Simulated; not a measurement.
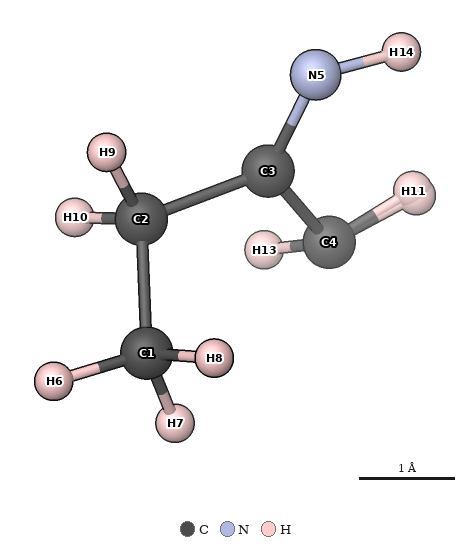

**Figure 1.** The input geometry (ball-and-stick view, seen at a tilt; atoms are numbered from 1 in the order of the input).

C4H9N: single-point calculation

The run: single-point calculation of C4H9N. Method and program: RKS HSE06-d3bjatm/cc-pVDZ.

Some settings of this run were made unusual or wrong on purpose. The geometry comes from this level: PBE0-D4/def2-TZVP. Figures and captions count atoms from 1; the log counts them from 0 in places.

### Input
```yaml
crystal:
  periodic: [false, false, false]
  atoms:
    - {symbol: C, position_ang: [-1.232880, -0.380599, 1.172728]}
    - {symbol: C, position_ang: [0.163290, 0.217032, 1.036563]}
    - {symbol: C, position_ang: [0.813188, -0.077685, -0.286830]}
    - {symbol: C, position_ang: [0.139650, 0.478732, -1.508797]}
    - {symbol: N, position_ang: [1.875171, -0.770982, -0.297611]}
    - {symbol: H, position_ang: [-1.635815, -0.187165, 2.168712]}
    - {symbol: H, position_ang: [-1.932992, 0.042374, 0.448711]}
    - {symbol: H, position_ang: [-1.207887, -1.463164, 1.026523]}
    - {symbol: H, position_ang: [0.820898, -0.172245, 1.815069]}
    - {symbol: H, position_ang: [0.105177, 1.304838, 1.163979]}
    - {symbol: H, position_ang: [0.778191, 0.288684, -2.357317]}
    - {symbol: H, position_ang: [0.728191, 0.288684, -2.407317]}
    - {symbol: H, position_ang: [-0.013366, 1.557376, -1.407684]}
    - {symbol: H, position_ang: [2.213451, -0.897766, -1.252428]}
basis:
  gaussian: {orbitals: cc-pVDZ}
hamiltonian: {xc: {name: HSE06}, dispersion: d3bjatm}
output: {forces: true}
```

Machine: 4 threads of INTEL XEON PLATINUM @ 2.10GHz, 23 GiB of memory available, shared host.

Run as:
```bash
dft run in.yaml --threads 4 --pin off --events-out ev --progress --plain --max-ram 10444MiB
```

### Log
```
Functional definition: HSE06
  name "HSE06"
  cite "Heyd, Scuseria & Ernzerhof, J. Chem. Phys. 118, 8207 (2003) doi:10.1063/1.1564060"
  cite "Krukau, Vydrov, Izmaylov & Scuseria, J. Chem. Phys. 125, 224106 (2006) doi:10.1063/1.2404663"
  cite "Heyd & Scuseria, J. Chem. Phys. 120, 7274 (2004) doi:10.1063/1.1668634"
  cite "Ernzerhof & Perdew, J. Chem. Phys. 109, 3313 (1998) doi:10.1063/1.476928"
  cite "Perdew, Burke & Ernzerhof, Phys. Rev. Lett. 77, 3865 (1996) doi:10.1103/PhysRevLett.77.3865"
  parent pbe
  parameter a = 0.25
  parameter omega = 0.11/bohr
  # The whole range is PBE's own exchange, as in plane waves. The composition of these papers is wPBEh.
  exchange = pbe_x - a*pbe_x_sr(omega) + a*exact_x_sr(omega)
  correlation = pbe_c
1047 factors; integrals over basis functions are off by at most 1.2e-3 eV
102 factors; integrals over basis functions are off by at most 2.7e-7 eV
mean field evaluation 1: about -5600.0268 eV, gradient 5.9e1 eV
mean field evaluation 2: about -5595.4294 eV, gradient 7.3e1 eV
mean field evaluation 4: about -5608.3135 eV, gradient 4.2e0 eV
mean field evaluation 8: about -5608.8164 eV, gradient 2.1e-1 eV
mean field evaluation 16: about -5608.8165 eV, gradient 8.4e-5 eV
a density is far from that of the atoms, so the factors are made again for it
1095 factors; integrals over basis functions are off by at most 1.3e-3 eV
102 factors; integrals over basis functions are off by at most 2.5e-7 eV
mean field -5608.81652636 eV, -206.1202055513 hartree, gradient 9.1e-6 eV, S^2 0.000000; 0 other end points of the search recorded, 0 dependent functions left out
the calculation of the forces begins
reference -5608.81656115 eV, -206.1202068299 hartree; 20, 20 occupied and 95, 95 virtual orbitals, 1095 factors
Total energy: -5608.98415899 eV, -206.1263659367 hartree
Atom 0 at    -1.232880    -0.380599     1.172728 Å, force     0.119361     0.124063     0.014958 eV/Å
Atom 1 at     0.163290     0.217032     1.036563 Å, force    -0.576101     0.083722    -0.457476 eV/Å
Atom 2 at     0.813188    -0.077685    -0.286830 Å, force    -0.221748     0.774371    -2.377955 eV/Å
Atom 3 at     0.139650     0.478732    -1.508797 Å, force    -4.203833     0.079360     6.764924 eV/Å
Atom 4 at     1.875171    -0.770982    -0.297611 Å, force     0.822380    -0.996594     0.637413 eV/Å
Atom 5 at    -1.635815    -0.187165     2.168712 Å, force    -0.090788     0.046174     0.312620 eV/Å
Atom 6 at    -1.932992     0.042374     0.448711 Å, force    -0.091293     0.081188    -0.259587 eV/Å
Atom 7 at    -1.207887    -1.463164     1.026523 Å, force     0.010545    -0.268064    -0.063679 eV/Å
Atom 8 at     0.820898    -0.172245     1.815069 Å, force     0.281327    -0.110182     0.047666 eV/Å
Atom 9 at     0.105177     1.304838     1.163979 Å, force    -0.012271     0.288773     0.091124 eV/Å
Atom 10 at     0.778191     0.288684    -2.357317 Å, force  2024.227899    -0.425436  2020.103014 eV/Å
Atom 11 at     0.728191     0.288684    -2.407317 Å, force -2020.820926     0.211586 -2023.466525 eV/Å
Atom 12 at    -0.013366     1.557376    -1.407684 Å, force     0.314346     0.153886    -1.093209 eV/Å
Atom 13 at     2.213451    -0.897766    -1.252428 Å, force     0.241104    -0.042847    -0.253288 eV/Å
Dipole moment:    -0.029446     0.376259    -0.408923 e Å
```

### What the run reported

| quantity | value |
| --- | --- |
| outcome | converged |
| total energy | −5608.9842 eV |
| mean-field energy | −5608.8166 eV |
| dispersion energy | −0.1676 eV |
| SCF solution under orbital rotations | stable |
| largest force (length of the vector) | 2859.775 eV/Å |
| dipole moment | 2.67 D |
| wall time | 1.9 s (CPU time 6.4 s) |
| peak memory | 0.55 GiB |

### What went wrong

This input holds a deliberate fault: two atoms are placed far too close. The program still converged, but the numbers can't be taken as results for the intended system.

Hardware used: 4 threads of Intel Xeon Platinum 8581C. The machine was shared, and the program was a development build.
